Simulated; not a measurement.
# Charge states of V_Cl in KCl

A Cl vacancy (V_Cl) in KCl (Fm3̄m), in a supercell of 54 atoms. The total energies were computed with PBEsol. Zero on the horizontal axis is the valence edge.

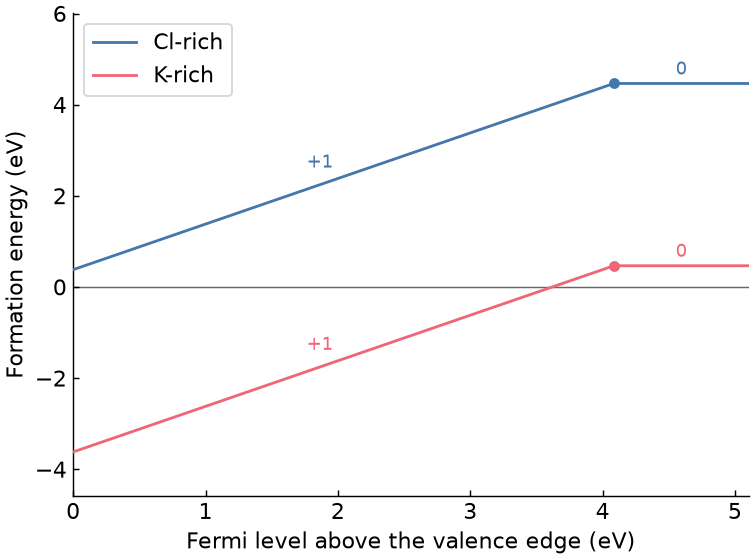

From the valence edge to the conduction edge the lowest charge state goes +1 → 0. The transition level is ε(+1/0) = 4.09 eV, counted from the valence edge. Going from Cl-rich to K-rich conditions lowers all formation energies by 4.00 eV and leaves the transition levels where they are. Under K-rich conditions the energy falls below zero for some positions of the Fermi level, where the crystal would take up the defect by itself. Each limit is set by that element alone; where another compound of these elements is stable, the true range is narrower. Charge states from +1 to −1 were run. In charge state −1 carriers would sit in a band of the host, so it is left out. Charged states carry corrections for the periodic images and the potential's zero, of up to 0.21 eV. The gap of 5.10 eV is that of PBEsol, which is as a rule too small; with a hybrid functional levels can move by an eV or more too.

Wall times in the study that this comes from, which may hold more runs than are used here, all on 4 threads of Arm Neoverse V1, shared host:

| run | level | formula | atoms | charge | k-mesh | cutoff | runs | wall time |
| --- | --- | --- | --- | --- | --- | --- | --- | --- |
| relaxation of atoms | PBEsol | K27Cl26 | 53 | -1 | 1×1×1 | 420 eV | 1 | 75 s |
| relaxation of atoms | PBEsol, spin-polarised | K27Cl26 | 53 | 0 | 1×1×1 | 420 eV | 1 | 2.3 min |
| relaxation of atoms | PBEsol | K27Cl26 | 53 | +1 | 1×1×1 | 420 eV | 1 | 75 s |
| relaxation of atoms | PBEsol, spin-polarised | K27Cl26 | 53 | -1 | 1×1×1 | 420 eV | 1 | 2.3 min |
| SCF and bands | PBEsol | KCl | 2 | 0 | 3×3×3 | 420 eV | 1 | 0.83 s |
| SCF, from a saved state | PBEsol | K27Cl26 | 53 | -1 | 2×2×2 | 420 eV | 1 | 2.9 min |
| SCF, from a saved state | PBEsol, spin-polarised | K27Cl26 | 53 | 0 | 2×2×2 | 420 eV | 3 | 5.4 to 6.4 min each |
| SCF and fields at the nuclei, from a saved state | PBEsol, spin-polarised | K27Cl26 | 53 | 0 | 2×2×2 | 420 eV | 1 | 7.7 min |
| SCF, from a saved state | PBEsol | K27Cl26 | 53 | +1 | 2×2×2 | 420 eV | 1 | 2.4 min |
| SCF and fields at the nuclei, from a saved state | PBEsol, spin-polarised | K27Cl26 | 53 | -1 | 2×2×2 | 420 eV | 1 | 5.9 min |
| SCF and bands | PBEsol | KCl | 2 | 0 | 6×6×6 | 420 eV | 1 | 0.98 s |
| place-levels (post-processing) | PBEsol | K27Cl26 | 53 | 0 | – | – | 1 | 0.48 s |

Each time is that of one step. Some steps read the files of earlier runs, which need not all be listed here.
